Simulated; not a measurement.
# SrCo2P2: parallel and opposed starts

Aim: find out whether SrCo2P2 carries moments, and which collinear order costs least.

Method: PBEsol; plane-wave spin-polarised DFT, collinear, default PAW files, self-consistent single point.

In doubt: couplings from runs with rigid moments are approximate, which bears on exchange couplings and what follows from them.

### 1. The starting structure

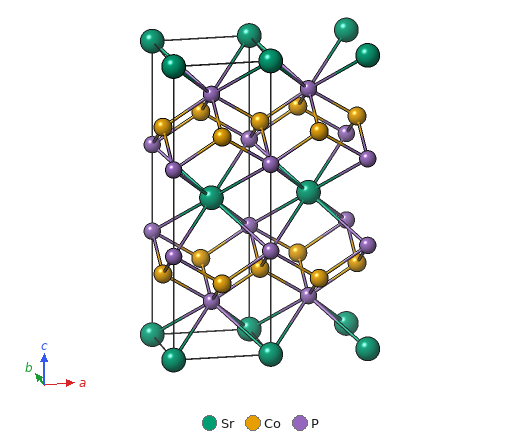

Start, viewed slightly off an axis; strontium teal, cobalt orange, phosphorus purple. 2×1×1 cells are drawn. This picture shows the conventional cell, with its axes. Some periodic images of atoms are drawn too.

### 2. Start 1: ferro ++

A self-consistent run from these starting moments shows which magnetic state they lead to.

All moments start parallel, the simplest order.

Input file input.yaml:

```yaml
crystal:
  lattice:
    - [-1.897, 1.897, 5.805]
    - [1.897, -1.897, 5.805]
    - [1.897, 1.897, -5.805]
  atoms:
    - { symbol: Sr, position: [0.0, 0.0, 0.0] }
    - { symbol: Co, position: [0.75, 0.25, 0.5], spin: 2.0 }
    - { symbol: Co, position: [0.25, 0.75, 0.5], spin: 2.0 }
    - { symbol: P, position: [0.3525, 0.3525, 0.0] }
    - { symbol: P, position: [0.6475, 0.6475, 0.0] }
magnetization:
  spin_polarized: true
kpoints:
  mp_grid: { grid: [12, 12, 12] }
hamiltonian:
  xc: pbesol
scf:
  occupations: { method: fermi_dirac, width: 0.05 }
checkpoint:
  write: ground.run
  compress: false
  write_wavefunctions: false
  write_every: 100000
```

Run with:

```bash
dft run input.yaml --threads 4 --pin off --max-ram 8192MiB --backend cpu --events-out ev --progress --plain --runs-dir out
```

Numbers of over 12 decimals in the logs are rounded to 6 here.

Output:

```text
basis.fft_grid_basis auto: the FFT boxes are laid along the combinations [[1, 0, 1], [0, 1, 1], [0, 0, 1]] of the cell's own vectors, 3.794, 3.794 and 6.395 Å long. The dense box has 27×27×45 points. Along the cell's own vectors, as sized, it would have 45×45×45, 2.78 times as many. Of the 16 symmetry operations that the crystal satisfies within crystal.symmetry.tolerance (time reversal apart; of a slab, those that k [...]
Engine: dft, aarch64-unknown-linux-gnu
Pseudopotentials: kind: paw
Pseudopotential: Sr, paw, valence charge 10, recommended cutoff 420 eV (normal), Sr.paw
Pseudopotential: Co, paw, valence charge 17, recommended cutoff 420 eV (normal), Co.paw
Pseudopotential: P, paw, valence charge 5, recommended cutoff 420 eV (normal), P.paw
Functional definition: PBEsol
  exchange = pbesol_x
  correlation = pbesol_c
Crystal: 5 atoms, lattice volume = 83.560 Å³
Basis set: ecut = 420 eV, 1623 PW (Γ), FFT grids on a1+a3, a2+a3, a3
Bands: 35, of which v1, the nominal top of the filled ones, is band 27 counted from 1 (26 counted from 0)
Symmetry: 16 space group operations
Space group: I4/mmm (ITA 139), of the structure as read, at distance tolerance 4.4e-5 Å
Magnetic group: BNS 139.531 (UNI 1191), of the structure as read, at distance tolerance 4.4e-5 Å
k-points: 163 of 1728
Non-local potential: Sr, projectors of the file, l = 0: 3, l = 1: 2, l = 2: 2
Non-local potential: Co, projectors of the file, l = 0: 3, l = 1: 2, l = 2: 3, l = 3: 1
Non-local potential: P, projectors of the file, l = 0: 2, l = 1: 2, l = 2: 2
PAW form: soft (Blöchl's): semilocal exchange-correlation on the pseudo side does not see the compensation charge
PAW frozen core: Sr, regenerated for the run's functional, and the local potential with it (the file was generated under x = pbe(κ = 0.804, μ = 0.219515), c = pbe(β = 0.066725))
PAW frozen core: Co, regenerated for the run's functional, and the local potential with it (the file was generated under x = pbe(κ = 0.804, μ = 0.219515), c = pbe(β = 0.066725))
PAW frozen core: P, regenerated for the run's functional, and the local potential with it (the file was generated under x = pbe(κ = 0.804, μ = 0.219515), c = pbe(β = 0.066725))
PAW one-centre angular grid: Sr, 110 points (default); XC on 64 Gauss nodes
PAW one-centre angular grid: Co, 590 points (default); XC on 64 Gauss nodes
PAW one-centre angular grid: P, 110 points (default); XC on 64 Gauss nodes
Initial density: superposition of atomic densities (chi_scale 0.1, normalization cell, long waves kept (reshape's long-wave potential 0.02 eV rms))
Starting moments: Σ|m| = 4 μB on 2 of 5 sites
Initial wavefunctions: pseudopotential atomic-orbital guess
Functional: x = pbesol(κ = 0.804, μ = 0.123457), c = pbesol(β = 0.046)
SCF iter   1: F=—  HF=-15167.862116 eV  |F-HF|=—  |Δ(HF+E_count)|=         —  Δρ=2.15e-1 (↑2.15e-1 ↓2.86e-2)  dr2=3.05e1  dr2_m=9.55e0  M=0.516 μB ∫|m|=0.968 μB  β_m=0.30  ethr=3.10e-3  ⟨swp⟩=9.0  Hψ=60754  notcnv=0  defer=11
Mixer restart at iter 1: flushing history
preconditioner: auto → Kerker (q_TF=auto, 2.537 Å⁻¹)  [metal: Δε(μ)=0.002 eV  Ē_g=9.161 eV  σ=0.050 eV  W_gap=0.01  n_scr=24 (ndim 8)  ℏωp=24.4 eV  f_vac=0.000  D(μ)=3.29/eV (n_scr^D=32)]
spin=Collinear: Kerker preconditioning applied to the charge; magnetization (m = ρ↑ − ρ↓) channel mixes plain (no charge-response kernel on spin).
SCF iter   2: F=—  HF=-15159.615945 eV  |F-HF|=—  |Δ(HF+E_count)|=         —  Δρ=8.05e-2 (↑7.49e-2 ↓8.05e-2)  dr2=1.11e0  dr2_m=4.48e0  M=0.673 μB ∫|m|=0.914 μB  β_m=0.30  ethr=3.10e-3  ⟨swp⟩=3.8  Hψ=29081  notcnv=0  defer=396
Mixer restart at iter 2: flushing history
SCF iter   3: F=—  HF=-15160.274265 eV  |F-HF|=—  |Δ(HF+E_count)|=   6.58e-1  Δρ=6.16e-2 (↑4.67e-2 ↓6.16e-2)  dr2=4.56e-1  dr2_m=2.17e0  M=0.716 μB ∫|m|=0.915 μB  β_m=0.63  ethr=2.06e-3  ⟨swp⟩=2.1  Hψ=17332  notcnv=0  defer=408
SCF iter   4: F=—  HF=-15162.723277 eV  |F-HF|=—  |Δ(HF+E_count)|=    2.45e0  Δρ=9.68e-3 (↑6.63e-3 ↓9.68e-3)  dr2=2.40e-1  dr2_m=2.65e-2  M=0.771 μB ∫|m|=0.870 μB  β_m=0.82  ethr=8.44e-4  ⟨swp⟩=3.2  Hψ=24343  notcnv=0  defer=410
SCF iter   5: F=—  HF=-15162.804724 eV  |F-HF|=—  |Δ(HF+E_count)|=   8.14e-2  Δρ=1.64e-2 (↑1.64e-2 ↓1.39e-2)  dr2=6.96e-1  dr2_m=1.57e-3  M=0.824 μB ∫|m|=0.898 μB  β_m=0.65  ethr=4.45e-4  ⟨swp⟩=2.3  Hψ=24463  notcnv=0  defer=448
SCF iter   6: F=—  HF=-15162.683536 eV  |F-HF|=—  |Δ(HF+E_count)|=   1.21e-1  Δρ=8.06e-3 (↑8.06e-3 ↓5.62e-3)  dr2=8.20e-2  dr2_m=1.48e-3  M=0.750 μB ∫|m|=0.829 μB  β_m=0.83  ethr=4.45e-4  ⟨swp⟩=3.2  Hψ=24461  notcnv=0  defer=448
SCF iter   7: F=—  HF=-15162.719391 eV  |F-HF|=—  |Δ(HF+E_count)|=   3.59e-2  Δρ=3.31e-3 (↑3.31e-3 ↓1.11e-3)  dr2=8.54e-3  dr2_m=1.34e-3  M=0.738 μB ∫|m|=0.820 μB  β_m=0.91  ethr=1.52e-4  ⟨swp⟩=2.1  Hψ=18952  notcnv=0  defer=455
SCF iter   8: F=—  HF=-15162.720928 eV  |F-HF|=—  |Δ(HF+E_count)|=   1.54e-3  Δρ=6.22e-4 (↑6.22e-4 ↓4.91e-4)  dr2=1.49e-4  dr2_m=2.18e-4  M=0.722 μB ∫|m|=0.801 μB  β_m=0.96  ethr=1.58e-5  ⟨swp⟩=2.0  Hψ=21511  notcnv=0  defer=456
SCF iter   9: F=—  HF=-15162.721025 eV  |F-HF|=—  |Δ(HF+E_count)|=   9.73e-5  Δρ=6.16e-4 (↑6.16e-4 ↓2.31e-4)  dr2=4.94e-4  dr2_m=3.22e-5  M=0.714 μB ∫|m|=0.791 μB  β_m=0.96  ethr=2.76e-7  ⟨swp⟩=2.0  Hψ=15536  notcnv=0  defer=456
SCF iter  10: F=—  HF=-15162.721034 eV  |F-HF|=—  |Δ(HF+E_count)|=   8.88e-6  Δρ=1.07e-4 (↑1.07e-4 ↓7.49e-5)  dr2=2.19e-5  dr2_m=2.45e-7  M=0.714 μB ∫|m|=0.791 μB  β_m=0.98  ethr=2.76e-7  ⟨swp⟩=2.0  Hψ=15468  notcnv=0  defer=456
SCF iter  11: F=—  HF=-15162.721034 eV  |F-HF|=—  |Δ(HF+E_count)|=   6.00e-7  Δρ=1.73e-5 (↑1.73e-5 ↓1.46e-5)  dr2=6.75e-7  dr2_m=2.87e-9  M=0.715 μB ∫|m|=0.791 μB  β_m=0.99  ethr=4.06e-8  ⟨swp⟩=2.0  Hψ=14564  notcnv=0  defer=456
SCF iter  12: F=—  HF=-15162.721034 eV  |F-HF|=—  |Δ(HF+E_count)|=   5.87e-8  Δρ=1.64e-6 (↑1.64e-6 ↓1.55e-6)  dr2=7.75e-9  dr2_m=1.26e-11  M=0.715 μB ∫|m|=0.791 μB  β_m=0.99  ethr=1.25e-9  ⟨swp⟩=2.0  Hψ=16510  notcnv=0  defer=456
SCF iter  13: F=-15162.721034 eV  HF=-15162.721034 eV  |F-HF|=1.42e-10  |Δ(HF+E_count)|=  6.06e-10  Δρ=3.65e-7 (↑3.08e-7 ↓3.65e-7)  dr2=3.34e-10  dr2_m=2.51e-12  M=0.715 μB ∫|m|=0.791 μB  ethr=1.43e-11  ⟨swp⟩=1.0  Hψ=30314  notcnv=0
SCF 1 converged in 13 iterations: F = -15162.721034 eV  dr2 = 3.34e-10
  greatest PAW one-centre occupation: 1.001 electrons in one spin orbital (limit 2), on the Co atom at site 2 (counted from 0), in its partial waves of l = 1
SCF converged after 13 iterations
Magnetization: 0.7149 μB (27.3575 up, 26.6425 down)
Absolute magnetization: 0.7913 μB (∫|ρ↑−ρ↓|, with the PAW one-centre terms)
Spin contamination: 0.0194 ħ² per cell (⟨S²⟩ above its minimum at these occupations)
Per-site moments (μB) at R_I (Å): [(0.00833233, 1.312877), (0.344259, 0.923739), (0.344259, 0.923739), (0.00201149, 0.923739), (0.00201149, 0.923739)]
Free energy (F): -15162.721034 eV
Harris-Foulkes:  -15162.721034 eV  (|F-HF|=1.42e-10)
Internal energy: -15162.690913 eV  (E = F + TS)
E sigma→0 (E₀):  -15162.705973 eV
Entropy (-TS):   -0.030121 eV (-6.024 meV/atom)
Fermi energy:    11.977422 eV
--- Per-component energies (eV) ---
  E_band       = -720.206329
  E_kinetic    = 1300.937102
  E_local      = -9857.903198  (includes V_loc(G=0)·N_el)
  E_nonlocal   = 1185.148829
  E_hartree    = 4191.935079
  E_xc         = -611.993876
  E_vxc        = -695.748230  (∫ρ·V_xc dr)
  E_paw        = -6720.687779  (= ΣΔE_a)
  E_vpaw       = -1036.511022  (= ΣTr[D̂ρ^β])
  E_aug_tail   = 0.000113  (compensation charges beyond the density's cutoff)
  E_ewald      = -4650.730562
  E_core_change = 0.603378  (= ΣΔE_core)
  E_smearing   = -0.030121  (= −TS)
  E_closure    = 0.000000  (closes the sum)
  Σ components = -15162.721034   (vs F -15162.721034, Δ=0.00e0)
```

Elapsed: 17 s, on 4 threads of Arm Neoverse V2, shared host; peak memory 0.86 GiB.

Reading the cycles: dr2 is the Hartree energy of the density residual (eV), the measure of convergence; HF is the Harris–Foulkes estimate of the energy, which meets the free energy F at convergence.

Site moment by atom:

| atom | site moment (μB) |
| --- | --- |
| Sr1 | 0.008 |
| Co2 | 0.344 |
| Co3 | 0.344 |
| P4 | 0.002 |
| P5 | 0.002 |

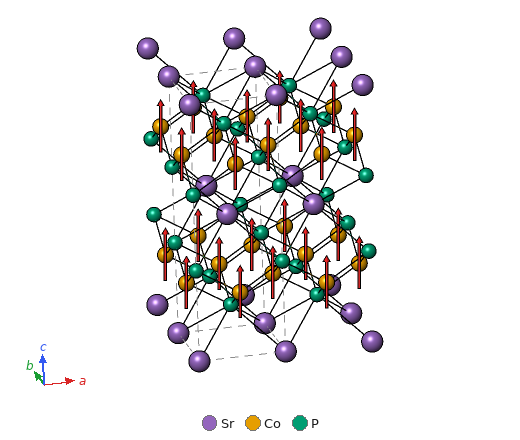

Site moment as arrows, the longest 0.344 μB. Up and down stand for the sign. Arrows give size and sign along the axis of quantisation, drawn up and down the page. 2×2×1 conventional cells are drawn. Some periodic images of atoms are drawn too.

The run ends ferromagnetic, with moments up to 0.344 μB.

### 3. Run 2 (antiferro +−)

Opposed moments come next; the k mesh has the same density, so that energies compare.

input.yaml: that of step 2 with these lines changed.

```diff
@@ -8,3 +8,3 @@
     - { symbol: Co, position: [0.75, 0.25, 0.5], spin: 2.0 }
-    - { symbol: Co, position: [0.25, 0.75, 0.5], spin: 2.0 }
+    - { symbol: Co, position: [0.25, 0.75, 0.5], spin: -2.0 }
     - { symbol: P, position: [0.3525, 0.3525, 0.0] }
```

Output:

```text
[...]
Crystal: 5 atoms, lattice volume = 83.560 Å³
Basis set: ecut = 420 eV, 1623 PW (Γ), FFT grids on a1+a3, a2+a3, a3
Bands: 35, of which v1, the nominal top of the filled ones, is band 27 counted from 1 (26 counted from 0)
Symmetry: 8 space group operations
[...]
k-points: 163 of 1728 (time reversal used)
[...]
Starting moments: Σ|m| = 4 μB on 2 of 5 sites
Starting magnetic order: antiferromagnet; an inversion exchanges its spin sublattices: spin-degenerate at every k-point
[...]
SCF iter   1: F=—  HF=-15167.443743 eV  |F-HF|=—  |Δ(HF+E_count)|=         —  Δρ=1.30e-1 (↑1.30e-1 ↓1.30e-1)  dr2=3.02e1  dr2_m=4.61e0  M=0.000 μB ∫|m|=1.796 μB  β_m=0.30  ethr=3.10e-3  ⟨swp⟩=8.8  Hψ=61438  notcnv=0  defer=13
[...]
SCF iter  20: F=-15162.721034 eV  HF=-15162.721034 eV  |F-HF|=6.82e-8  |Δ(HF+E_count)|=   3.21e-9  Δρ=5.40e-6 (↑4.89e-6 ↓5.40e-6)  dr2=7.46e-8  dr2_m=5.29e-10  M=0.715 μB ∫|m|=0.791 μB  ethr=5.44e-11  ⟨swp⟩=1.0  Hψ=26461  notcnv=0
SCF 1 converged in 20 iterations: F = -15162.721034 eV  dr2 = 7.46e-8
[...]
WARN: the starting moments were not kept: 1 of 2 ended reversed and 1 kept their direction, counting a site from 0.1 of the cell's largest site moment. The largest reversed, site 2 (counted from 0, in the order of the report's site_moments_mub), started with -2.0 μB and closes at +3.4e-1 μB in its sphere. The starting moments cancel, and the net magnetisation is 7.2e-1 μB in size, over 0.1 of its absolute magnetisati [...]
SCF converged after 20 iterations
Magnetization: 0.7149 μB (27.3575 up, 26.6425 down)
Absolute magnetization: 0.7913 μB (∫|ρ↑−ρ↓|, with the PAW one-centre terms)
[...]
Per-site moments (μB) at R_I (Å): [(0.00833231, 1.312877), (0.344253, 0.923739), (0.344262, 0.923739), (0.00201076, 0.923739), (0.00201076, 0.923739)]
Free energy (F): -15162.721034 eV
[...]
Internal energy: -15162.690913 eV  (E = F + TS)
E sigma→0 (E₀):  -15162.705973 eV
Entropy (-TS):   -0.030121 eV (-6.024 meV/atom)
Fermi energy:    11.977448 eV
[...]
```

Elapsed: 41 s, on 4 threads; peak memory 0.89 GiB; 2.7 min of CPU time.

Site moment by atom:

| atom | site moment (μB) |
| --- | --- |
| Sr1 | 0.008 |
| Co2 | 0.344 |
| Co3 | 0.344 |
| P4 | 0.002 |
| P5 | 0.002 |

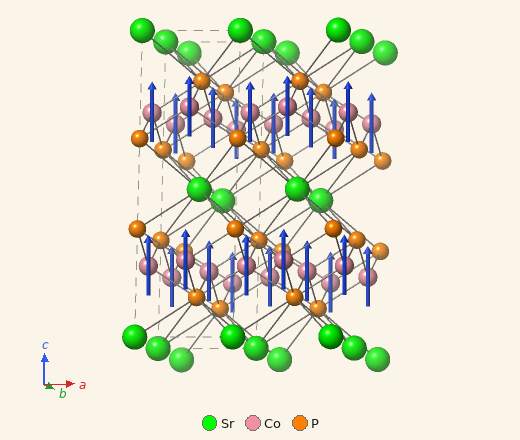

Site moment as arrows, the longest 0.344 μB. Up and down stand for the sign. Arrows give size and sign along the axis of quantisation, drawn up and down the page. 2×2×1 conventional cells are drawn. Some periodic images of atoms are drawn too.

The run ends ferromagnetic, with moments up to 0.344 μB; some typed moments turned over.

### 4. Run 3 (antiferro q=(1/2,1/2,1/2) +−−+)

Wavevectors q are in fractions of the reciprocal vectors of the first cell as typed.

The cell is doubled to 10 atoms to hold this order.

input.yaml, the sections that differ from step 3:

```yaml
crystal:
  lattice:
    - [-3.794, 3.794, 11.61]
    - [0.0, 0.0, 11.61]
    - [0.0, 3.794, 0.0]
  atoms:
    - { symbol: Sr, position: [0.0, 0.0, 0.0] }
    - { symbol: Sr, position: [0.5, 0.0, 0.0] }
    - { symbol: Co, position: [0.0, 0.25, 0.5], spin: 2.0 }
    - { symbol: Co, position: [0.5, 0.25, 0.5], spin: -2.0 }
    - { symbol: Co, position: [0.5, 0.75, 0.5], spin: -2.0 }
    - { symbol: Co, position: [0.0, 0.75, 0.5], spin: 2.0 }
    - { symbol: P, position: [0.0, 0.3525, 0.0] }
    - { symbol: P, position: [0.5, 0.3525, 0.0] }
    - { symbol: P, position: [0.0, 0.6475, 0.0] }
    - { symbol: P, position: [0.5, 0.6475, 0.0] }
kpoints:
  mp_grid: { grid: [6, 12, 12] }
# magnetization, hamiltonian, scf, checkpoint: as in step 3
```

Output:

```text
Engine: dft, aarch64-unknown-linux-gnu
Pseudopotentials: kind: paw
Pseudopotential: Sr, paw, valence charge 10, recommended cutoff 420 eV (normal), Sr.paw
Pseudopotential: Co, paw, valence charge 17, recommended cutoff 420 eV (normal), Co.paw
Pseudopotential: P, paw, valence charge 5, recommended cutoff 420 eV (normal), P.paw
Functional definition: PBEsol
  exchange = pbesol_x
  correlation = pbesol_c
Crystal: 10 atoms, lattice volume = 167.119 Å³
Basis set: ecut = 420 eV, 3247 PW (Γ)
[...]
Starting moments: Σ|m| = 8 μB on 4 of 10 sites; this step starts from the density that it was given
[...]
the translation (0.5, 0, 0) carries every atom to within crystal.symmetry.tolerance of an atom of its element with the starting moment reversed, but both spin channels are solved: the run starts from a saved state that isn't shown to keep it, or this solve from the single point that its walk made first
[...]
spin=Collinear: Kerker preconditioning applied to the charge; magnetization (m = ρ↑ − ρ↓) channel mixes plain (no charge-response kernel on spin).
[...]
```

Elapsed: 5 min, on 4 threads; peak memory 6.1 GiB.

The run was cut off at the time limit after its SCF loop had closed; no result of it is taken.

### 5. Start 4: antiferro q=(0,0,1/2) +−+−

A self-consistent run from these starting moments shows which magnetic state they lead to.

The cell is doubled to 10 atoms to hold this order.

input.yaml, the sections that differ from step 4:

```yaml
crystal:
  lattice:
    - [-1.897, 1.897, 5.805]
    - [1.897, -1.897, 5.805]
    - [3.794, 3.794, -11.61]
  atoms:
    - { symbol: Sr, position: [0.0, 0.0, 0.0] }
    - { symbol: Sr, position: [0.0, 0.0, 0.5] }
    - { symbol: Co, position: [0.75, 0.25, 0.25], spin: 2.0 }
    - { symbol: Co, position: [0.75, 0.25, 0.75], spin: -2.0 }
    - { symbol: Co, position: [0.25, 0.75, 0.25], spin: 2.0 }
    - { symbol: Co, position: [0.25, 0.75, 0.75], spin: -2.0 }
    - { symbol: P, position: [0.3525, 0.3525, 0.0] }
    - { symbol: P, position: [0.3525, 0.3525, 0.5] }
    - { symbol: P, position: [0.6475, 0.6475, 0.0] }
    - { symbol: P, position: [0.6475, 0.6475, 0.5] }
kpoints:
  mp_grid: { grid: [12, 12, 6] }
# magnetization, hamiltonian, scf, checkpoint: as in step 4
```

Output:

```text
[...]
Crystal: 10 atoms, lattice volume = 167.119 Å³
Basis set: ecut = 420 eV, 3247 PW (Γ), FFT grids on a1+a2+a3, a2, −a1+a2
Bands: 70, of which v1, the nominal top of the filled ones, is band 54 counted from 1 (53 counted from 0)
Symmetry: 8 space group operations
[...]
k-points: 154 of 864
[...]
Starting moments: Σ|m| = 8 μB on 4 of 10 sites
[...]
Free energy (F): -30325.420445 eV
[...]
Internal energy: -30325.344940 eV  (E = F + TS)
E sigma→0 (E₀):  -30325.382693 eV
Entropy (-TS):   -0.075506 eV (-7.551 meV/atom)
Fermi energy:    11.996940 eV
[...]
[key lines of the parts left out:]
SCF converged after 13 iterations
Magnetization: 0.0000 μB (54.0000 up, 54.0000 down)
```

Run time: 2.8 min. Hardware: 4 threads; peak memory 2.7 GiB; 11 min of CPU time.

The run ends antiferromagnetic, with moments up to 0.255 μB, 2.16 meV an atom above the first run in free energy.

### 6. The states side by side

Lowest of the starts tried; no proof of the ground state; «order kept» is no where a typed moment turned over or fell under 0.15 μB. Ranking, by row:

| typed order | final state | order kept | energy over the lowest (meV an atom) | energy (meV a magnetic atom) | largest moment (μB) | net moment (μB a cell) | atoms |
| --- | --- | --- | --- | --- | --- | --- | --- |
| ferro ++ | ferromagnetic | yes | 0 | 0 | 0.344 | 0.715 | 5 |
| antiferro +- | ferromagnetic | no | 0 | 0 | 0.344 | 0.715 | 5 |
| antiferro q=(0,0,1/2) +-+- | antiferromagnetic | yes | 2.162 | 5.406 | 0.255 | 0 | 10 |

### 7. Summary of results

```
lowest state found                : ferromagnetic (typed ferro ++)
largest site moment in that state : 0.344 μB
net moment a cell in that state   : 0.71 μB
next state                        : antiferromagnetic, 5.41 meV a magnetic atom higher
```

**Reading.** Of the runs that finished, the ferromagnetic state from the start «ferro ++» lies lowest, with moments up to 0.344 μB, 5.4 meV a magnetic atom below the next, an antiferromagnetic state. 1 of 3 starts lost or turned typed moments, so their energies belong to the state reached, not the one typed. A coupling run on the lowest state with moments reads a negative rotation (-0.16 meV a cell at q = (0.19, 0.19, -0.19) of its cell, a point of a coarse mesh), so another order, collinear or not, may lie lower; for orders in the ranking the self-consistent energies outweigh this reading. Not in the ranking, since the run did not finish: «antiferro q=(1/2,1/2,1/2) +−−+». These are free energies at a smearing of 0.05 eV; extrapolated to zero width the step to the next state is 7.31 meV a magnetic atom.

Caveats: Only free energies at a smearing of 0.05 eV are compared; with states at the Fermi level the differences shift at zero width. Only 2 distinct end states were reached, which is no proof of the ground state: further patterns and wavevectors are not in the ranking. The cell is a database entry; whether it is the phase that this substance takes at low temperature was not checked, so the results belong to this structure alone.

[Logs and program files are shortened in this print: banners, set-up blocks, solver, clock and traceback lines can be left out without a mark of their own.]

[Logs are printed without paths, hosts, clocks, repeated set-up lines and the standing remarks that a program may print on its own settings, such as how far it seeks lower states.]

[Hosts, paths, dates, database ids (printed as entryN), source tags and the programs' standing remarks are cut or masked in the printed files.]

[Where a cell is said to come from a database of computed structures, the database is the Materials Project.]
